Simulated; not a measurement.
# SnO2: a test of stability by relaxation, part 3 of 3

Aim: for SnO2, break the symmetry and see whether a relaxation comes back.

DFT r2SCAN, scalar-relativistic, plane waves, PAW. Earlier steps stand in the parts before.

### Step 8. Relaxation of the disturbed structure

input.yaml

```yaml
crystal:
  lattice:
    - [0.0, 2.533684305, 2.533684305]
    - [2.533684305, 0.0, 2.533684305]
    - [2.533684305, 2.533684305, 0.0]
  atoms:
    - { symbol: Sn, position: [0.169760944, -0.1050931572, 0.001978935] }
    - { symbol: O, position: [0.165119528, 0.3025465786, 0.2490105325] }
    - { symbol: O, position: [0.665119528, 0.8025465786, 0.7490105325] }
basis:
  ecutwfc: 500
kpoints:
  mp_grid: { grid: [8, 8, 8] }
hamiltonian:
  xc: r2scan
scf:
  occupations: { method: gaussian, width: 0.05 }
output:
  forces: true
  stress: true
  eigenvalues: true
relax:
  adjacent_minimum: "off"
  f_tol: 0.01
  max_steps: 80
  cell: { stress_tol: 0.1 }
```

Run with:

```console
> dft run input.yaml --threads 1 --pin off --max-ram 2560MiB --backend cpu --events-out ev --progress --plain --runs-dir out
```

The program printed:

```text
Warning: RAYON_NUM_THREADS=1 ignored (pool sized by the plan → 1); use --threads N
Engine: dft, x86_64-unknown-linux-gnu
Pseudopotentials: kind: paw
Pseudopotential: Sn, paw, valence charge 14, recommended cutoff 500 eV (meta_gga), Sn.paw
Pseudopotential: O, paw, valence charge 6, recommended cutoff 500 eV (meta_gga), O.paw
Functional definition: r2SCAN
  parameter k0 = 0.174
  parameter k1 = 0.065
  parameter a1 = 4.9479
  exchange = r2scan_x(k0 = k0, k1 = k1, a1 = a1)
  correlation = r2scan_c
Crystal: 3 atoms, lattice volume = 32.530 Å³
Basis set: ecut = 500 eV, 869 PW (Γ), exchange–correlation on 108×108×108 points (64 copies of the dense FFT grid, shifted against one another)
Bands: 17, of which v1, the nominal top of the filled ones, is band 13 counted from 1 (12 counted from 0)
Symmetry: 1 space group operations
Space group: P1 (ITA 1), of the structure as read, at distance tolerance 3.2e-5 Å
k-points: 260 of 512 (time reversal used)
Non-local potential: Sn, projectors of the file, l = 0: 2, l = 1: 2, l = 2: 2, l = 3: 2
Non-local potential: O, projectors of the file, l = 0: 2, l = 1: 2, l = 2: 1
PAW form: soft (Blöchl's): semilocal exchange-correlation on the pseudo side does not see the compensation charge
PAW frozen core: Sn, regenerated for the run's functional (the file was generated under x = pbe(κ = 0.804, μ = 0.2195149727645171), c = pbe(β = 0.06672455060314922))
PAW frozen core: O, regenerated for the run's functional (the file was generated under x = pbe(κ = 0.804, μ = 0.2195149727645171), c = pbe(β = 0.06672455060314922))
PAW one-centre angular grid: Sn, 590 points (default); XC on 249 of its mesh's 2787 points in the sphere
PAW one-centre angular grid: O, 302 points (default); XC on 160 Gauss nodes
Initial density: superposition of atomic densities (neutral atoms: chi_scale 0, normalization atom), corrected by the library's trained network
Initial wavefunctions: pseudopotential atomic-orbital guess
Functional: x = r2scan, c = r2scan; τ floored in thin density (d = 2e-4 eV/Å³)
SCF iter   1: F=—  HF=-7167.799604 eV  |F-HF|=—  |Δ(HF+E_count)|=         —  Δρ=1.59e-2  dr2=6.73e-2  dr2_τ=3.88e-1  ethr=1.77e-3  ⟨swp⟩=6.0  Hψ=23053  notcnv=0
preconditioner: auto → none  [insulator: Δε(μ)=1.280 eV  Ē_g=21.894 eV  σ=0.050 eV  W_gap=1.00  n_scr=14 (ndim 8)  ℏωp=33.2 eV  f_vac=0.023  D(μ)=0.00/eV (n_scr^D=0)  ε∞_Penn≈3.3]
SCF iter   2: F=—  HF=-7167.878612 eV  |F-HF|=—  |Δ(HF+E_count)|=   7.90e-2  Δρ=7.49e-3  dr2=6.10e-3  dr2_τ=2.53e-3  ethr=2.59e-4  ⟨swp⟩=3.0  Hψ=11559  notcnv=0
SCF iter   3: F=—  HF=-7167.879057 eV  |F-HF|=—  |Δ(HF+E_count)|=   4.45e-4  Δρ=3.27e-3  dr2=1.34e-3  dr2_τ=1.75e-4  ethr=2.35e-5  ⟨swp⟩=2.3  Hψ=7451  notcnv=0
SCF iter   4: F=—  HF=-7167.879638 eV  |F-HF|=—  |Δ(HF+E_count)|=   5.81e-4  Δρ=2.01e-3  dr2=1.01e-3  dr2_τ=8.98e-5  ethr=5.14e-6  ⟨swp⟩=2.3  Hψ=6348  notcnv=0
SCF iter   5: F=—  HF=-7167.879505 eV  |F-HF|=—  |Δ(HF+E_count)|=   1.33e-4  Δρ=3.61e-4  dr2=2.35e-5  dr2_τ=3.72e-6  ethr=3.87e-6  ⟨swp⟩=2.2  Hψ=5350  notcnv=0
SCF iter   6: F=—  HF=-7167.879505 eV  |F-HF|=—  |Δ(HF+E_count)|=   4.69e-7  Δρ=7.99e-5  dr2=1.33e-6  dr2_τ=8.33e-8  ethr=9.02e-8  ⟨swp⟩=2.3  Hψ=6544  notcnv=0
SCF iter   7: F=-7167.879505 eV  HF=-7167.879505 eV  |F-HF|=2.04e-8  |Δ(HF+E_count)|=   3.07e-7  Δρ=1.62e-5  dr2=3.52e-8  dr2_τ=7.83e-9  ethr=3.85e-10  ⟨swp⟩=4.3  Hψ=21983  notcnv=0
SCF 1 converged in 7 iterations: F = -7167.879505 eV  dr2 = 3.52e-8
relax step   1: F+E_penalty+E_count = -7167.87950487 eV  Δ(F+E_penalty+E_count) = +0.000e0 eV  max|allowed force component| = 2.578e1 eV/Å  Δτ_max = 0.0000 Å  P = +109.132 GPa  Ω = 32.530 Å³  (7 SCF iters, dr2 threshold 1.00e-7 eV, accepted)
Crystal: 3 atoms, lattice volume = 35.598 Å³
Basis set: ecut = 500 eV, 911 PW (Γ), exchange–correlation on 108×108×108 points (64 copies of the dense FFT grid, shifted against one another)
Initial density: handed on by an earlier stage of this run
Initial wavefunctions: those handed on with the density
SCF iter   1: F=—  HF=-7173.599459 eV  |F-HF|=—  |Δ(HF+E_count)|=         —  Δρ=6.13e-2  dr2=1.20e0  dr2_τ=1.92e0  ethr=3.10e-3  ⟨swp⟩=6.4  Hψ=23868  notcnv=0
preconditioner: auto → Kerker (q_TF=auto, 2.589 Å⁻¹)  [metal: Δε(μ)=0.035 eV  Ē_g=20.390 eV  σ=0.050 eV  W_gap=0.34  n_scr=14 (ndim 8)  ℏωp=31.7 eV  f_vac=0.058  D(μ)=0.14/eV (n_scr^D=0)]
SCF iter   2: F=—  HF=-7173.708364 eV  |F-HF|=—  |Δ(HF+E_count)|=   1.09e-1  Δρ=2.11e-2  dr2=1.21e-1  dr2_τ=2.38e-2  ethr=3.10e-3  ⟨swp⟩=3.0  Hψ=10920  notcnv=0
SCF iter   3: F=—  HF=-7173.687410 eV  |F-HF|=—  |Δ(HF+E_count)|=   2.10e-2  Δρ=8.69e-3  dr2=2.31e-2  dr2_τ=2.62e-3  ethr=4.66e-4  ⟨swp⟩=3.0  Hψ=8840  notcnv=0
SCF iter   4: F=—  HF=-7173.685061 eV  |F-HF|=—  |Δ(HF+E_count)|=   2.35e-3  Δρ=3.03e-3  dr2=3.44e-3  dr2_τ=2.26e-4  ethr=8.88e-5  ⟨swp⟩=2.9  Hψ=8678  notcnv=0
SCF iter   5: F=—  HF=-7173.685080 eV  |F-HF|=—  |Δ(HF+E_count)|=   1.98e-5  Δρ=1.13e-3  dr2=4.89e-4  dr2_τ=1.93e-5  ethr=1.32e-5  ⟨swp⟩=2.8  Hψ=8007  notcnv=0
SCF iter   6: F=—  HF=-7173.685132 eV  |F-HF|=—  |Δ(HF+E_count)|=   5.19e-5  Δρ=3.19e-4  dr2=4.55e-5  dr2_τ=2.01e-6  ethr=1.88e-6  ⟨swp⟩=2.0  Hψ=7467  notcnv=0
SCF iter   7: F=—  HF=-7173.685134 eV  |F-HF|=—  |Δ(HF+E_count)|=   1.67e-6  Δρ=1.21e-4  dr2=5.56e-6  dr2_τ=2.56e-7  ethr=1.75e-7  ⟨swp⟩=2.5  Hψ=7883  notcnv=0
SCF iter   8: F=—  HF=-7173.685135 eV  |F-HF|=—  |Δ(HF+E_count)|=   5.37e-7  Δρ=2.78e-5  dr2=3.56e-7  dr2_τ=2.11e-8  ethr=2.14e-8  ⟨swp⟩=2.5  Hψ=7984  notcnv=0
SCF iter   9: F=-7173.685135 eV  HF=-7173.685135 eV  |F-HF|=2.56e-9  |Δ(HF+E_count)|=   5.40e-8  Δρ=1.00e-5  dr2=4.30e-8  dr2_τ=1.84e-9  ethr=1.15e-9  ⟨swp⟩=5.0  Hψ=18769  notcnv=0
SCF 2 converged in 9 iterations: F = -7173.685135 eV  dr2 = 4.30e-8
relax step   2: F+E_penalty+E_count = -7173.68513458 eV  Δ(F+E_penalty+E_count) = -5.806e0 eV  max|allowed force component| = 4.588e0 eV/Å  Δτ_max = 0.1298 Å  P = +15.969 GPa  Ω = 35.598 Å³  energy of the carried Pulay correction = -3.080e-3 eV  (9 SCF iters, dr2 threshold 3.00e-7 eV, accepted)
Crystal: 3 atoms, lattice volume = 34.274 Å³
Basis set: ecut = 500 eV, 879 PW (Γ), exchange–correlation on 108×108×108 points (64 copies of the dense FFT grid, shifted against one another)
iter 1 solved again at ethr=8.97e-4 eV; its pass at ethr=3.10e-3 eV (dr2=2.33e-1 eV) is discarded
SCF iter   1: F=—  HF=-7174.504609 eV  |F-HF|=—  |Δ(HF+E_count)|=         —  Δρ=3.35e-2  dr2=2.34e-1  dr2_τ=1.00e0  ethr=8.97e-4  ⟨swp⟩=1.0  Hψ=28235  notcnv=0
preconditioner: auto → Kerker (q_TF=auto, 2.606 Å⁻¹)  [metal: Δε(μ)=0.047 eV  Ē_g=20.900 eV  σ=0.050 eV  W_gap=0.47  n_scr=14 (ndim 8)  ℏωp=32.3 eV  f_vac=0.037  D(μ)=0.12/eV (n_scr^D=0)]
SCF iter   2: F=—  HF=-7174.563772 eV  |F-HF|=—  |Δ(HF+E_count)|=   5.92e-2  Δρ=1.54e-2  dr2=4.15e-2  dr2_τ=3.15e-3  ethr=8.97e-4  ⟨swp⟩=3.0  Hψ=9804  notcnv=0
preconditioner: auto → none  [insulator: Δε(μ)=0.074 eV  Ē_g=20.979 eV  σ=0.050 eV  W_gap=0.70  n_scr=14 (ndim 8)  ℏωp=32.3 eV  f_vac=0.036  D(μ)=0.06/eV (n_scr^D=0)  ε∞_Penn≈3.4]
SCF iter   3: F=—  HF=-7174.565597 eV  |F-HF|=—  |Δ(HF+E_count)|=   1.82e-3  Δρ=9.43e-3  dr2=2.69e-2  dr2_τ=3.09e-3  ethr=1.60e-4  ⟨swp⟩=2.1  Hψ=9462  notcnv=0
SCF iter   4: F=—  HF=-7174.561262 eV  |F-HF|=—  |Δ(HF+E_count)|=   4.34e-3  Δρ=3.57e-3  dr2=3.50e-3  dr2_τ=4.48e-4  ethr=1.04e-4  ⟨swp⟩=2.2  Hψ=7099  notcnv=0
SCF iter   5: F=—  HF=-7174.561044 eV  |F-HF|=—  |Δ(HF+E_count)|=   2.18e-4  Δρ=1.05e-3  dr2=2.43e-4  dr2_τ=5.42e-5  ethr=1.34e-5  ⟨swp⟩=2.5  Hψ=7683  notcnv=0
SCF iter   6: F=—  HF=-7174.561145 eV  |F-HF|=—  |Δ(HF+E_count)|=   1.02e-4  Δρ=4.05e-4  dr2=2.38e-5  dr2_τ=3.16e-6  ethr=9.36e-7  ⟨swp⟩=2.2  Hψ=7462  notcnv=0
SCF iter   7: F=—  HF=-7174.561186 eV  |F-HF|=—  |Δ(HF+E_count)|=   4.11e-5  Δρ=9.63e-5  dr2=1.27e-6  dr2_τ=1.24e-7  ethr=9.16e-8  ⟨swp⟩=2.3  Hψ=7589  notcnv=0
SCF iter   8: F=-7174.561189 eV  HF=-7174.561189 eV  |F-HF|=1.50e-8  |Δ(HF+E_count)|=   2.66e-6  Δρ=1.52e-5  dr2=4.95e-8  dr2_τ=6.04e-9  ethr=1.15e-9  ⟨swp⟩=6.0  Hψ=21548  notcnv=0
SCF 3 converged in 8 iterations: F = -7174.561189 eV  dr2 = 4.95e-8
relax step   3: F+E_penalty+E_count = -7174.56118913 eV  Δ(F+E_penalty+E_count) = -8.761e-1 eV  max|allowed force component| = 3.165e0 eV/Å  Δτ_max = 0.1362 Å  P = +8.925 GPa  Ω = 34.274 Å³  energy of the carried Pulay correction = -1.786e-3 eV  (8 SCF iters, dr2 threshold 3.00e-7 eV, accepted)
[... 13 lines left out ...]
relax step   4: F+E_penalty+E_count = -7175.07272108 eV  Δ(F+E_penalty+E_count) = -5.115e-1 eV  max|allowed force component| = 1.407e0 eV/Å  Δτ_max = 0.1622 Å  P = +6.722 GPa  Ω = 32.622 Å³  energy of the carried Pulay correction = -9.606e-5 eV  (8 SCF iters, dr2 threshold 3.00e-7 eV, accepted)
[... 12 lines left out ...]
relax step   5: F+E_penalty+E_count = -7175.32473180 eV  Δ(F+E_penalty+E_count) = -2.520e-1 eV  max|allowed force component| = 5.816e-1 eV/Å  Δτ_max = 0.1225 Å  P = +2.776 GPa  Ω = 32.382 Å³  energy of the carried Pulay correction = +1.564e-4 eV  (8 SCF iters, dr2 threshold 3.00e-7 eV, accepted)
[... 12 lines left out ...]
relax step   6: F+E_penalty+E_count = -7175.37041243 eV  Δ(F+E_penalty+E_count) = -4.568e-2 eV  max|allowed force component| = 7.168e-3 eV/Å  Δτ_max = 0.0496 Å  P = -0.433 GPa  Ω = 32.618 Å³  energy of the carried Pulay correction = -9.182e-5 eV  (7 SCF iters, dr2 threshold 3.00e-7 eV, accepted)
[... 9 lines left out ...]
relax step   7: F+E_penalty+E_count = -7175.37218466 eV  Δ(F+E_penalty+E_count) = -1.772e-3 eV  max|allowed force component| = 4.963e-4 eV/Å  Δτ_max = 0.0036 Å  P = -0.009 GPa  Ω = 32.538 Å³  energy of the carried Pulay correction = -8.183e-6 eV  (5 SCF iters, dr2 threshold 3.00e-7 eV, accepted)
[... 9 lines left out ...]
relax step   8: F+E_penalty+E_count = -7175.37229780 eV  Δ(F+E_penalty+E_count) = -1.131e-4 eV  max|allowed force component| = 1.169e-4 eV/Å  Δτ_max = 0.0010 Å  P = +0.001 GPa  Ω = 32.536 Å³  energy of the carried Pulay correction = -5.600e-6 eV  (5 SCF iters, dr2 threshold 5.23e-8 eV, accepted)
Initial wavefunctions: pseudopotential atomic-orbital guess (no wavefunctions were taken with the density)
iter 1 solved again at ethr=2.16e-8 eV; its pass at ethr=3.10e-3 eV (dr2=5.61e-6 eV) is discarded
SCF iter   1: F=—  HF=-7175.372298 eV  |F-HF|=—  |Δ(HF+E_count)|=         —  Δρ=1.75e-5  dr2=2.57e-8  dr2_τ=4.55e-9  ethr=2.16e-8  ⟨swp⟩=4.4  Hψ=35069  notcnv=0
SCF iter   2: F=—  HF=-7175.372299 eV  |F-HF|=—  |Δ(HF+E_count)|=   3.30e-7  Δρ=9.06e-6  dr2=5.71e-9  dr2_τ=8.89e-10  ethr=9.90e-11  ⟨swp⟩=2.0  Hψ=6396  notcnv=0
SCF iter   3: F=—  HF=-7175.372299 eV  |F-HF|=—  |Δ(HF+E_count)|=   6.02e-9  Δρ=2.55e-6  dr2=1.39e-9  dr2_τ=1.93e-10  ethr=2.19e-11  ⟨swp⟩=2.0  Hψ=6499  notcnv=0
SCF iter   4: F=-7175.372299 eV  HF=-7175.372299 eV  |F-HF|=6.18e-11  |Δ(HF+E_count)|=  2.31e-10  Δρ=6.91e-7  dr2=1.06e-10  dr2_τ=1.60e-11  ethr=1.00e-12  ⟨swp⟩=3.4  Hψ=18068  notcnv=0
SCF 9 converged in 4 iterations: F = -7175.372299 eV  dr2 = 1.06e-10
relax step   9: F+E_penalty+E_count = -7175.37229879 eV  Δ(F+E_penalty+E_count) = -9.890e-7 eV  max|allowed force component| = 1.211e-4 eV/Å  Δτ_max = 0.0000 Å  P = -0.076 GPa  Ω = 32.536 Å³  stress off target by 9.67e-2 GPa  SCF on the basis re-selected at this cell (its energy is not comparable with the rows above)  (4 SCF iters)
basis re-selected at this cell: Δ(F+E_penalty+E_count) = -9.890e-7 eV, ΔP = -0.077 GPa vs the last step (what re-selecting the basis moved, of the pressure what is left beyond the Pulay correction that the steps carried, after the strain that the cell walked since its last selection, with what the two solves' SCF thresholds leave and, on support functions, any second-order correction that the steps lacked; it is no measure of the basis error at this ecutwfc). This SCF's stress stands 9.67e-2 GPa from its target on what of the cell is left free (relax.cell.stress_tol is 1.00e-1 GPa) and its largest allowed force component is 1.21e-4 eV/Å (relax.f_tol is 1.00e-2 eV/Å): within both
SCF converged after 4 iterations
Free energy (F): -7175.372299 eV
Harris-Foulkes:  -7175.372299 eV  (|F-HF|=6.18e-11)
Internal energy: -7175.372299 eV  (E = F + TS)
E sigma→0 (E₀):  -7175.372299 eV
Fermi energy:    11.844286 eV
--- Per-component energies (eV) ---
  E_band       = -27.296059
  E_kinetic    = 544.555899
  E_local      = -1183.341497  (includes V_loc(G=0)·N_el)
  E_nonlocal   = 65.605962
  E_hartree    = 648.320924
  E_xc         = -518.517420
  E_vxc        = -311.974863  (∫ρ·V_xc dr)
  E_paw        = -4492.649070  (= ΣΔE_a)
  E_vpaw       = -458.180084  (= ΣTr[D̂ρ^β])
  E_aug_tail   = 0.002112  (compensation charges beyond the density's cutoff)
  E_vtau       = 19.394633  (kinetic-family band-sum trace: ∫τ·v_τ [+ j·A + Jᵃ·Aᵃ] dr)
  E_ewald      = -2240.020647
  E_core_change = 0.671438  (= ΣΔE_core)
  E_smearing   = -0.000000  (= −TS)
  E_closure    = 0.000000  (closes the sum)
  Σ components = -7175.372299   (vs F -7175.372299, Δ=0.00e0)
--- Forces (eV/Å), atoms counted from 1 ---
  atom   1  Sn     0.00003477     0.00001363     0.00006600
  atom   2  O     -0.00003962     0.00005236    -0.00012111
  atom   3  O      0.00000485    -0.00006598     0.00005511
  max |Σ_I F_I| component: 1.90e-8 eV/Å
--- Stress (GPa, compression-positive) ---
       -0.075572       0.014987      -0.011566
        0.014987      -0.076596       0.003152
       -0.011566       0.003152      -0.076684
  P = ⅓ Tr σ = -0.0763 GPa (-0.763 kbar)
--- Band table (eV; the first three rows and the last of 260) ---
  k-point 0: bands = ["-9.7721", "-9.7720", "-9.7720", "-9.6167", "-9.6167", "-9.2573", "-5.3892", "8.3961", "8.4003", "8.4027", "9.9915", "9.9943", "9.9991", "12.2585", "19.3036", "19.3190", "19.3281"]
  k-point 1: bands = ["-9.8587", "-9.7595", "-9.7594", "-9.6171", "-9.6171", "-9.0875", "-5.3618", "7.8729", "8.3211", "8.3244", "9.1672", "9.8811", "9.8851", "13.5024", "19.1230", "19.7096", "19.7242"]
  k-point 2: bands = ["-10.0855", "-9.7359", "-9.7359", "-9.6110", "-9.6109", "-8.5533", "-5.4252", "6.7034", "8.1555", "8.1571", "8.3184", "9.6092", "9.6116", "15.2727", "19.1559", "20.7860", "20.8006"]
  k-point 259: bands = ["-10.3829", "-9.7240", "-9.7239", "-9.5805", "-9.5800", "-7.1542", "-6.2601", "5.5761", "7.4491", "7.9566", "7.9584", "9.2257", "9.2263", "16.9490", "20.0419", "22.7995", "22.8178"]
--- Relaxed structure (8 steps of the walk, 8 accepted, 1 SCFs on fresh bases) ---
  F+E_penalty+E_count = -7175.37229879 eV   max|allowed force component| = 1.211e-4 eV/Å   (the final SCF, on the basis selected at the relaxed cell)
  cell:  # Å, volume = 32.5356 Å³
    - [-0.0002626426930532191, 2.5335601755443284, 2.5335602442841183]
    - [2.5347130115413603, -0.0014204566968352298, 2.5347180582879]
    - [2.532663440181971, 2.532668418188721, 0.0006291146625542536]
  atoms:
    - { symbol: Sn, position: [-6.364303272896775e-7, -1.253031047298683e-6, 2.543226532654241e-7] }
    - { symbol: O, position: [0.25000055451938985, 0.25005391880973027, 0.2499585366150881] }
    - { symbol: O, position: [0.7500000819109371, 0.7499473342213172, 0.750041209062259] }
```

Wall time 2.3 min (1 thread of Intel Xeon 6975P-C (Granite Rapids), shared host); peak memory 0.62 GiB.

Relaxation path:

| step | E - E(step 1) (eV/cell) | largest force component (eV/Å) | pressure (GPa) | volume (Å³) |
| --- | --- | --- | --- | --- |
| 1 | 0.0000 | 25.7824 | 109.13 | 32.53 |
| 2 | -5.8056 | 4.5877 | 15.97 | 35.60 |
| 3 | -6.6817 | 3.1653 | 8.93 | 34.27 |
| 4 | -7.1932 | 1.4073 | 6.72 | 32.62 |
| 5 | -7.4452 | 0.5816 | 2.78 | 32.38 |
| 6 | -7.4909 | 0.0072 | -0.43 | 32.62 |
| 7 | -7.4927 | 0.0005 | -0.01 | 32.54 |
| 8 | -7.4928 | 0.0001 | 0.00 | 32.54 |
| 9 | -7.4928 | 0.0001 | -0.08 | 32.54 |

Step 1 is the start. Step 9 repeats the geometry before it on a plane-wave basis chosen anew for that cell, so its energy need not be comparable with the rows above.

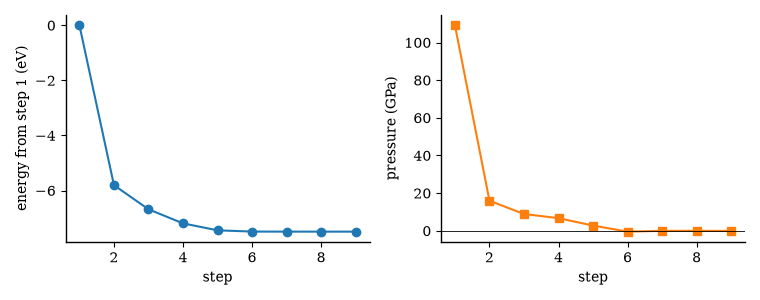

Energy and pressure along the relaxation.

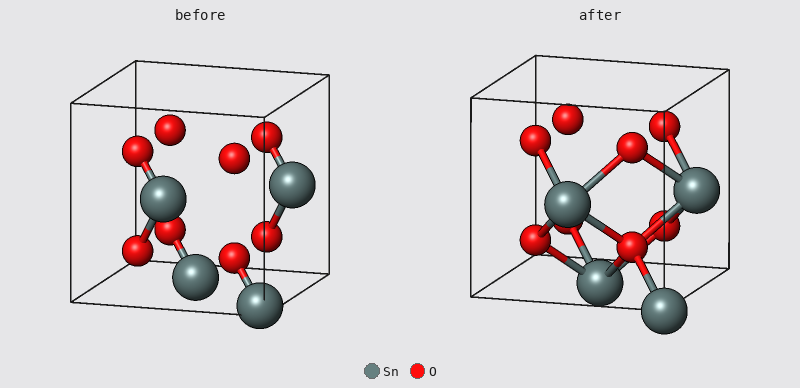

The structure before (left) and after (right) the relaxation, drawn at the same scale.

|  | before | after | change |
| --- | --- | --- | --- |
| a (Å) | 3.583 | 3.583 | 0.0 % |
| b (Å) | 3.583 | 3.585 | 0.0 % |
| c (Å) | 3.583 | 3.582 | 0.0 % |
| α (°) | 60.00 | 60.01 | 0.0 % |
| γ (°) | 60.00 | 60.02 | 0.0 % |
| volume (Å³/atom) | 10.84 | 10.85 | 0.0 % |
| shortest distance (Å) | 1.478 | 2.193 | +48.4 % |
| space group (0.01 Å) | P1 | Fm-3m | changed |

### Step 9. Summary of results

The summary covers parts 1 to 3. Changes of volume or cell count from the first structure of part 1.

| quantity | value |
| --- | --- |
| cost of the disturbance (test of stability by relaxation, step 3) | 355.3 meV/atom |
| end of the relaxation, from the reference (test of stability by relaxation, step 3) | -0.0 meV/atom |
| final space group (test of stability by relaxation, step 3) | Fm-3m (tolerance 0.05 Å; reference Fm-3m) |
| volume change (test of stability by relaxation, step 3) | -0.02 % |
| cost of the disturbance (test of stability by relaxation, step 6) | 2497.6 meV/atom |
| end of the relaxation, from the reference (test of stability by relaxation, step 6) | +0.0 meV/atom |
| final space group (test of stability by relaxation, step 6) | Fm-3m (tolerance 0.05 Å; reference Fm-3m) |
| volume change (test of stability by relaxation, step 6) | +0.02 % |

In words: Test of stability by relaxation, step 3: the relaxation returns to the undisturbed structure, within 1.5 meV/atom: a sign of a true local minimum against this disturbance. Test of stability by relaxation, step 6: it comes back to the reference (within 1.5 meV/atom), so the structure resists this disturbance. Where forces pass 15 eV/Å atoms stand far too close, the PAW spheres overlap strongly and those numbers are rough.
